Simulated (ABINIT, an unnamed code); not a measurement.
# Er (P6_3/mmc): electron-phonon coupling, part 6 of 6

Wanted: the coupling constant λ of Er (P6_3/mmc) at ambient pressure.

ABINIT 10.8.3; DFT PBE, scalar-relativistic, plane waves, PseudoDojo norm-conserving, 4f in core pseudopotentials.

So far, electron-phonon coupling constant: step 10 (electron-phonon sums) 0.694; step 11 (integration Gaussian, broadening 0.005 Ha) 0.600; step 12 (integration Gaussian, broadening 0.01 Ha) 0.492. Also logarithmic mean frequency weighted by the coupling (K): step 10 106; step 11 104; step 12 104.

## (14) A second program

A second program on the same cell, potentials, cutoff and meshes tests the implementation of the phonon response, not its convergence. Its couplings are summed in its own way.

This step: DFT PBE, scalar-relativistic, plane waves, norm-conserving pseudopotentials, 4f in core (unnamed code).

File input.yaml:

```yaml
crystal:
  lattice:
    - [3.5639234182, 0.0, 0.0]
    - [-1.7819617091, 3.0864482173, 0.0]
    - [0.0, 0.0, 5.563654283]
  atoms:
    - { symbol: Er, position: [0.3333333333, 0.6666666667, 0.25] }
    - { symbol: Er, position: [0.6666666667, 0.3333333333, 0.75] }
kpoints:
  mp_grid: { grid: [12, 12, 6] }
hamiltonian:
  xc: pbe
  pseudopotentials:
    kind: nc
    paw: { Er: "pseudopotentials/pbe/nc/lanthanide_3plus/Er.nc.paw" }
    accuracy: standard
scf:
  occupations: { method: gaussian, width: 0.27211 }
output:
  eigenvalues: true
basis:
  ecutwfc: 598.65
phonons:
  method: dfpt
  qmesh: [4, 4, 2]
  temperatures: { t_max: 1000, t_step: 50 }
  qpath:
    path:
      - [[0.0, 0.0, 0.0], [0.5, 0.0, 0.0], [0.33333333, 0.33333333, 0.0], [0.0, 0.0, 0.0], [0.0, 0.0, 0.5], [0.5, 0.0, 0.5], [0.33333333, 0.33333333, 0.5], [0.0, 0.0, 0.5]]
      - [[0.5, 0.0, 0.5], [0.5, 0.0, 0.0]]
      - [[0.33333333, 0.33333333, 0.5], [0.33333333, 0.33333333, 0.0]]
    npoints: 10
  electrical_resistivity: { temperatures: [77, 300], mesh: [24, 24, 12] }
```

On the command line:

```console
dft run input.yaml --threads 16 --pin off --max-ram 32768MiB --backend cpu --events-out ev --progress --plain --runs-dir out
```

Numbers of over 12 decimals in the logs are rounded to 6 here.

The log of the run:

```text
Warning: basis.ecutwfc = 598.65 eV is below the records' recommended 761.918815 eV, and the density's cutoff is lower with it unless basis.ecutrho_ratio is high enough to keep the records' density cutoff: compare with a run at a higher cutoff
Engine: dft, aarch64-unknown-linux-gnu
Pseudopotentials: kind: nc
Pseudopotential: Er, nc, valence charge 11, recommended cutoff 761.918815 eV (normal), <dir>
Functional definition: PBE
  parameter kappa = 0.804
  parameter beta = 0.066725
  exchange = pbe_x(kappa = kappa, mu = beta*pi^2/3)
  correlation = pbe_c(beta = beta)
Crystal: 2 atoms, lattice volume = 61.199 Å³
Basis set: ecut = 598.65 eV, 1997 PW (Γ), exchange–correlation on 60×60×96 points (8 copies of the dense FFT grid, shifted against one another)
Bands: 15, of which v1, the nominal top of the filled ones, is band 11 counted from 1 (10 counted from 0)
Symmetry: 24 space group operations
k-points: 76 of 864
Non-local potential: Er, projectors of the file, l = 0: 2, l = 1: 2, l = 2: 2, l = 3: 1
Initial density: superposition of atomic densities (chi_scale 0.1, normalization cell)
Initial wavefunctions: pseudopotential atomic-orbital guess
Functional: x = pbe(κ = 0.804, μ = 0.219515), c = pbe(β = 0.066725)
SCF iter   1: F=—  HF=-2456.851673 eV  |F-HF|=—  |Δ(HF+E_count)|=         —  Δρ=1.36e-2  dr2=1.60e-1  ethr=3.10e-3  ⟨swp⟩=4.6  Hψ=4958  notcnv=0
preconditioner: auto → Kerker (q_TF=auto, 2.301 Å⁻¹)  [metal: Δε(μ)=0.060 eV  Ē_g=2.989 eV  σ=0.272 eV  W_gap=0.12  n_scr=10 (ndim 8)  ℏωp=11.6 eV  f_vac=0.000  D(μ)=3.36/eV (n_scr^D=34)]
SCF iter   2: F=—  HF=-2456.831968 eV  |F-HF|=—  |Δ(HF+E_count)|=   1.97e-2  Δρ=9.04e-3  dr2=7.14e-2  ethr=7.26e-4  ⟨swp⟩=1.0  Hψ=1748  notcnv=0
SCF iter   3: F=—  HF=-2456.819066 eV  |F-HF|=—  |Δ(HF+E_count)|=   1.29e-2  Δρ=1.27e-3  dr2=6.04e-4  ethr=3.25e-4  ⟨swp⟩=2.8  Hψ=1934  notcnv=0
SCF iter   4: F=—  HF=-2456.818938 eV  |F-HF|=—  |Δ(HF+E_count)|=   1.28e-4  Δρ=1.82e-4  dr2=9.87e-6  ethr=2.74e-6  ⟨swp⟩=2.6  Hψ=1989  notcnv=0
SCF iter   5: F=—  HF=-2456.818936 eV  |F-HF|=—  |Δ(HF+E_count)|=   1.74e-6  Δρ=4.19e-5  dr2=8.18e-7  ethr=4.49e-8  ⟨swp⟩=2.1  Hψ=1973  notcnv=0
SCF iter   6: F=—  HF=-2456.818938 eV  |F-HF|=—  |Δ(HF+E_count)|=   1.11e-6  Δρ=4.48e-6  dr2=7.76e-9  ethr=3.72e-9  ⟨swp⟩=1.8  Hψ=1481  notcnv=0
SCF iter   7: F=—  HF=-2456.818938 eV  |F-HF|=—  |Δ(HF+E_count)|=   3.75e-9  Δρ=6.30e-7  dr2=1.36e-10  ethr=3.53e-11  ⟨swp⟩=2.2  Hψ=1954  notcnv=0
SCF iter   8: F=-2456.818938 eV  HF=-2456.818938 eV  |F-HF|=1.36e-12  |Δ(HF+E_count)|=  3.68e-11  Δρ=1.34e-7  dr2=8.44e-12  ethr=1.00e-12  ⟨swp⟩=7.0  Hψ=6358  notcnv=0
SCF 1 converged in 8 iterations: F = -2456.818938 eV  dr2 = 8.44e-12
NSCF: frozen V_eff on 76 k-points
NSCF: frozen V_eff on 172 k-points
DFPT response loops at q = (0, 0, 0) (fractional): preconditioner auto → Kerker (q_TF=auto, 2.301 Å⁻¹) (partly filled bands, converged f_vac=0.000); β = 1.00, the filter's whole step (`scf.mixing.beta` (0.50) is not read by the response loops under this deck's `scf.mixing.preconditioner`; to damp them name `kerker` or `kerker_dos`, under which they read `scf.mixing.beta`, and type it under 1.00, their step now; both keys bind the ground state too); Broyden in place of MSR1
NSCF: frozen V_eff on 344 k-points
DFPT response loops at q = (0, 0, -0.5) (fractional): mixed as the last ones told, above
NSCF: frozen V_eff on 624 k-points
DFPT response loops at q = (0, 0.25, 0) (fractional): mixed as the last ones told, above
NSCF: frozen V_eff on 624 k-points
DFPT response loops at q = (0, 0.25, -0.5) (fractional): mixed as the last ones told, above
NSCF: frozen V_eff on 344 k-points
DFPT response loops at q = (0, -0.5, 0) (fractional): mixed as the last ones told, above
NSCF: frozen V_eff on 344 k-points
DFPT response loops at q = (0, -0.5, -0.5) (fractional): mixed as the last ones told, above
NSCF: frozen V_eff on 1152 k-points
DFPT response loops at q = (0.25, 0.25, 0) (fractional): mixed as the last ones told, above
NSCF: frozen V_eff on 1152 k-points
DFPT response loops at q = (0.25, 0.25, -0.5) (fractional): mixed as the last ones told, above
SCF iter   1: F=—  HF=-2456.851673 eV  |F-HF|=—  |Δ(HF+E_count)|=         —  Δρ=1.36e-2  dr2=1.60e-1  ethr=3.10e-3  ⟨swp⟩=4.6  Hψ=4958  notcnv=0
SCF iter   2: F=—  HF=-2456.831968 eV  |F-HF|=—  |Δ(HF+E_count)|=   1.97e-2  Δρ=9.04e-3  dr2=7.14e-2  ethr=7.26e-4  ⟨swp⟩=1.0  Hψ=1748  notcnv=0
SCF iter   3: F=—  HF=-2456.819066 eV  |F-HF|=—  |Δ(HF+E_count)|=   1.29e-2  Δρ=1.27e-3  dr2=6.04e-4  ethr=3.25e-4  ⟨swp⟩=2.8  Hψ=1934  notcnv=0
SCF iter   4: F=—  HF=-2456.818938 eV  |F-HF|=—  |Δ(HF+E_count)|=   1.28e-4  Δρ=1.82e-4  dr2=9.87e-6  ethr=2.74e-6  ⟨swp⟩=2.6  Hψ=1989  notcnv=0
SCF iter   5: F=—  HF=-2456.818936 eV  |F-HF|=—  |Δ(HF+E_count)|=   1.74e-6  Δρ=4.19e-5  dr2=8.18e-7  ethr=4.49e-8  ⟨swp⟩=2.1  Hψ=1973  notcnv=0
SCF iter   6: F=—  HF=-2456.818938 eV  |F-HF|=—  |Δ(HF+E_count)|=   1.11e-6  Δρ=4.48e-6  dr2=7.76e-9  ethr=3.72e-9  ⟨swp⟩=1.8  Hψ=1481  notcnv=0
SCF iter   7: F=—  HF=-2456.818938 eV  |F-HF|=—  |Δ(HF+E_count)|=   3.75e-9  Δρ=6.30e-7  dr2=1.36e-10  ethr=3.53e-11  ⟨swp⟩=2.2  Hψ=1954  notcnv=0
SCF iter   8: F=-2456.818938 eV  HF=-2456.818938 eV  |F-HF|=1.36e-12  |Δ(HF+E_count)|=  3.82e-11  Δρ=1.34e-7  dr2=8.46e-12  ethr=1.00e-12  ⟨swp⟩=3.0  Hψ=3069  notcnv=0
SCF 2 converged in 8 iterations: F = -2456.818938 eV  dr2 = 8.46e-12
NSCF: frozen V_eff on 76 k-points
NSCF: frozen V_eff on 76 k-points
[...]
SCF converged after 8 iterations
Free energy (F): -2456.818938 eV
Harris-Foulkes:  -2456.818938 eV  (|F-HF|=1.36e-12)
Internal energy: -2456.693462 eV  (E = F + TS)
E sigma→0 (E₀):  -2456.756200 eV
Entropy (-TS):   -0.125476 eV (-62.738 meV/atom)
Fermi energy:    10.182332 eV
--- Per-component energies (eV) ---
  E_band       = -283.535911
  E_kinetic    = 606.106407
  E_local      = -1168.959071  (includes V_loc(G=0)·N_el)
  E_nonlocal   = -11.732932
  E_hartree    = 352.548553
  E_xc         = -626.254628
  E_vxc        = -414.047437  (∫ρ·V_xc dr)
  E_ewald      = -1608.401791
  E_smearing   = -0.125476  (= −TS)
  E_closure    = 0.000000  (closes the sum)
  Σ components = -2456.818938   (vs F -2456.818938, Δ=0.00e0)
--- Band table (eV; the first three rows and the last of 76) ---
  k-point 0: bands = [... 7 lower, -14.1565, 4.7110, 7.9478, 11.2023, 12.1524, 12.1524, 12.5615, 12.8745]
  k-point 1: bands = [... 7 lower, -14.2015, 4.9164, 7.7801, 11.0362, 12.0429, 12.0429, 12.3544, 12.6935]
  k-point 2: bands = [... 7 lower, -14.2206, 5.4967, 7.2046, 10.9519, 11.8391, 11.9553, 11.9553, 12.3390]
  k-point 75: bands = [... 7 lower, -14.2677, 9.6097, 9.6097, 9.7654, 9.7654, 10.6665, 10.6665, 13.3261]
--- Phonons (Γ-DFPT): 2 representative perturbations + reference (Σ response iterations 8) ---
  ASR residual: 6.758e-5 → 0.000e0 eV/Å²; symmetrization residual: 2.842e-14 eV/Å²
  ASR residual per site (eV/Å²): 6.76e-5 6.76e-5
  Γ frequencies (cm⁻¹): 0.00 0.00 0.00 66.95 66.95 113.62
--- Phonons (arbitrary-q DFPT): 8 irreducible q on the 4×4×2 mesh ---
  q = [0.0000, 0.0000, 0.0000] (star 1, of the zone-centre solve; hermiticity 1.43e-14, symmetrization 7.27e-15): -0.00 0.00 0.00 66.95 66.95 113.62
  q = [0.0000, 0.0000, -0.5000] (star 1, 2 solved perturbations in 248 linear systems a pass and spin channel, the states on 172 of 864 k-point pairs; hermiticity 3.76e-13, symmetrization 8.44e-13): 48.58 48.58 48.58 48.58 82.17 82.17
  q = [0.0000, 0.2500, 0.0000] (star 6, 3 solved perturbations on 312 of 864 k-point pairs; hermiticity 3.50e-8, symmetrization 9.69e-14): 42.98 44.14 70.37 81.38 89.21 112.61
  q = [0.0000, 0.2500, -0.5000] (star 6, 3 solved perturbations on 312 of 864 k-point pairs; hermiticity 7.66e-8, symmetrization 1.32e-13): 64.26 64.26 64.55 64.55 94.78 94.78
  q = [0.0000, -0.5000, 0.0000] (star 3, 3 solved perturbations on 172 of 864 k-point pairs; hermiticity 1.92e-13, symmetrization 4.96e-14): 57.24 67.27 91.11 100.56 103.21 104.06
  q = [0.0000, -0.5000, -0.5000] (star 3, 3 solved perturbations on 172 of 864 k-point pairs; hermiticity 6.69e-9, symmetrization 6.78e-14): 68.06 68.06 77.63 77.63 101.28 101.28
  q = [0.2500, 0.2500, 0.0000] (star 6, 2 solved perturbations in 888 linear systems a pass and spin channel, the states on 576 of 864 k-point pairs; hermiticity 7.52e-9, symmetrization 6.38e-14): 69.02 72.01 79.31 97.72 99.85 100.31
  q = [0.2500, 0.2500, -0.5000] (star 6, 2 solved perturbations in 888 linear systems a pass and spin channel, the states on 576 of 864 k-point pairs; hermiticity 2.15e-8, symmetrization 3.89e-12): 54.92 54.92 89.74 89.74 102.70 102.70
  sum rule: each row above includes the acoustic sum rule's correction from the zone centre's row sums; it moved no ω² by more than (0.33 cm⁻¹)²
  mesh force constants: q→R imaginary residual 2.26e-18; ASR residual 6.758e-5 → 0.000e0 eV/Å²; symmetrization residual 2.665e-15 eV/Å²
  interpolated dispersion: 93 rows × 6 modes
  density of states and harmonic sums: on the 20×20×12 q-mesh, interpolated from the force constants of a 4×4×2 supercell (no non-analytic term)
  largest difference from the sums on the solved wave vectors: F 2.92e-2 eV, S 3.72e-5 and C_V 8.02e-6 eV/K
  zero-point energy: 0.029271 eV/cell   skipped modes (ω ≤ 0): 3   left out of the sums: 1.04e-4 of the cell's modes: C_V's classical limit lies that fraction below 3 k_B per atom; for a crystal, a wire or a layer, F and S can be off by more, and a phonons.interpolated_qmesh denser along its periods is the remedy for the sampling
--- Electrical resistivity: potentials and phonons of a 4×4×2 supercell ---
  scattering by harmonic phonons alone, with no dipole-dipole term; scattering by other electrons, impurities, surfaces and spin disorder is left out, and so is spin–orbit coupling
  the resistivity is that of a variational response, whose dependence on the energy is improved iteratively
  at the Fermi level of each mesh (of a tensor a third of its trace):
           mesh   spin    states/(eV spin)  plasma energy (eV)         λ      λ_tr    ħω_log (meV)
       24×24×12                     1.6995              4.2269    0.6042    0.6677           8.820
        12×12×6                     1.7361              4.1186    0.6088    0.6657           8.779
          6×6×3                     1.6159              3.6835    0.5630    0.6748           8.778
  resistivity on the deck's mesh, µΩ·cm:
     T (K)       trace/3  mesh converged            xx            yy            zz    lowest order   relaxation time
     77.00      1.0651e1              no      1.2942e1      1.2942e1      6.0691e0        1.1156e1          1.0039e1
    300.00      4.9433e1              no      5.9832e1      5.9832e1      2.8634e1        5.1155e1          4.6484e1
  mean free path at 77 K (of a tensor a third of its trace): 11.8 nm by what each carries, 10.6 by the Fermi surface alone
  Hall coefficient in a weak field at 77 K (a third of the trace): -8.060e-11 m³/C (as a tensor it moves by 28.2 % between the two finest meshes); by each state's relaxation time: -7.360e-11 m³/C; by a constant relaxation time: -6.978e-11 m³/C
  mean free path at 300 K (of a tensor a third of its trace): 2.52 nm by what each carries, 2.28 by the Fermi surface alone
  Hall coefficient in a weak field at 300 K (a third of the trace): -7.206e-11 m³/C (as a tensor it moves by 24.2 % between the two finest meshes); by each state's relaxation time: -6.670e-11 m³/C; by a constant relaxation time: -6.743e-11 m³/C
  the resistivity times a path that all electrons share, by the Fermi surface of the deck's mesh alone (a third of the trace): 1.138e-15 Ω·m²
  not converged in the mesh (the resistivity at 77 K by 15.20 %; the resistivity at 300 K by 12.53 %): between neighbouring meshes, the two finest first, λ moves by 0.76 % and 7.51 %, λ_tr by 0.98 % and 5.44 % and the resistivity by up to 15.20 % and 66.06 %; an estimate, no bound, puts it up to 4.9e-8 % above the Boltzmann equation's exact value after up to 4 iterations (at most 30 are made, fewer where the estimate is under 1.0e-6 % of each spin channel's own resistivity)
  vibrations of 32 cells: unjudged by the run; compare a larger repeat
  the changes of the potential over all sites missed a rigid shift's by 0.00 % (the site terms' by 0.00 %)
  at the force constants' own smearing the fine mesh and the k-points of their solves give squared frequencies that differ by 1.1 % of the larger at the most, at (0, 0, 0)
```

Run time: 3.5 min. Hardware: 16 threads of Arm Neoverse V2, shared host; peak memory 3.9 GiB.

Numbers from this step:

```yaml
sum_rule_residual_before_enforcement: 6.76e-5 eV/Å²
mean_frequency: 78.7 cm⁻¹
debye_temperature_second_moment: 151 K
logarithmic_mean_frequency: 75.5 cm⁻¹
electron_phonon_coupling_constant: 0.6042
logarithmic_mean_frequency_weighted_by_the_coupling: 102.3 K
highest_optical_zone_centre_mode_no_lo_to_term: 113.6 cm⁻¹
lowest_mode_on_the_q_mesh_acoustic_ones_at_the_zone_centre_apart: 42.98 cm⁻¹
zero_point_energy_per_atom: 14.64 meV
```

The alpha^2 F has structure finer than the step of the table below, so its rows give means over 1 meV, whole bins alone (the curve runs from 0.028 to 14.1 meV). Peaks (meV: height): 6.8: 0.525, 10.2: 0.47, 12.3: 0.895, 12.5: 0.641.

The alpha^2 F by phonon energy; means over each step:

```
phonon energy (meV)  alpha^2 F
                  1     2.6e-4
                  2    0.00171
                  3    0.00491
                  4     0.0135
                  5     0.0340
                  6     0.0852
                  7      0.456
                  8      0.351
                  9      0.299
                 10      0.382
                 11      0.319
                 12      0.430
                 13      0.356
```

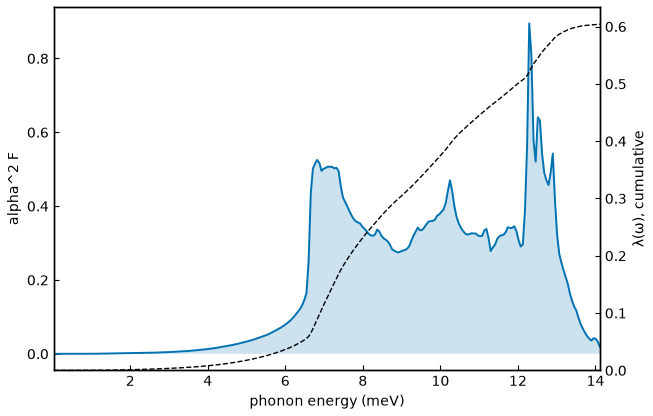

Alpha^2 F, plotted against phonon energy. The dashed line is the running λ.

## (15) The two compared: ABINIT PseudoDojo and the unnamed code, PseudoDojo

Worked out from the results:

```yaml
root_mean_square_difference: 0.03 cm⁻¹
largest_difference: 0.08 cm⁻¹
root_mean_square_difference_on_the_path: 0 cm⁻¹
largest_difference_on_the_path: 0.1 cm⁻¹
```

The two runs side by side. Further quantities:

```
 quantity  ABINIT PseudoDojo  unnamed, PseudoDojo
        λ             0.6942               0.604
ω_log (K)              105.5               102.3
```

The interpolated bands of the two lie on top of each other.

At the solved wavevectors the largest difference (acoustic modes at Γ apart) is 0.07 % of the highest mode; λ differs by 15 %.

## (16) Outcome

| Property | Result |
| --- | --- |
| space group after relaxation | P6_3/mmc |
| volume per atom | 30.6 Å³ |
| highest optical zone-centre mode (no LO-TO term) | 113.7 cm⁻¹ |
| lowest optical zone-centre mode | 67.0 cm⁻¹ |
| q mesh | 4×4×2 |
| lowest mode on the q mesh (acoustic ones at the zone centre apart) | 43.0 cm⁻¹ |
| zero-point energy per atom | 14.6 meV |
| heat capacity at 300 K | 24.6 J/(mol atoms K) |
| vibrational entropy at 300 K | 50.5 J/(mol atoms K) |
| electron-phonon coupling constant | 0.694 |
| logarithmic mean frequency weighted by the coupling | 105.5 K |
| density of states at the Fermi level | 3.50 states/eV/cell |
| imaginary modes on the q mesh | none |
| largest difference from the unnamed code, PseudoDojo | 0.08 cm⁻¹ |

**Reading.** These meshes don't fix the electron-phonon coupling of Er (P6_3/mmc): λ on the q mesh runs from 0.49 to 0.69 with the way of summing. Er (P6_3/mmc) is dynamically stable on the 4×4×2 mesh; its spectrum reaches 114 cm⁻¹. At the PBE level the optical modes of Er (P6_3/mmc) at the zone centre run from 67 to 114 cm⁻¹. The base run prints -1.1 GPa, mostly the error of a finite basis; the relaxation, with a smoothed and higher cutoff, had brought the cell to rest. λ is 0.69 by tetrahedra on the dense mesh and 0.60 by the unnamed code's sums without a broadening; neither is converged in the meshes. ABINIT PseudoDojo and the unnamed code, PseudoDojo agree to 0.08 cm⁻¹ (0.07 % of the highest mode compared) on all solved modes but the acoustic ones at Γ. These are harmonic frequencies at zero temperature: anharmonic shifts and linewidths and thermal expansion are left out. Spin-orbit coupling is left out, which can matter for the heavy elements here. In a metal the frequencies hang on the k mesh and the smearing, most of all near Kohn anomalies. The 4f electrons are frozen in the core as for a trivalent ion, so their moments and any magnetic order are left out. The unnamed code warns that the cutoff lies 21 % under the one recommended for these files; agreement at one cutoff is not convergence.

[Host names and launcher messages were left out of these logs when they were recorded.]

[Logs are printed without paths, hosts, clocks, repeated set-up lines and the standing remarks that a program may print on its own settings, such as how far it seeks lower states.]

[Hosts, paths, dates, database ids (printed as entryN), source tags and the programs' standing remarks are cut or masked in the printed files.]
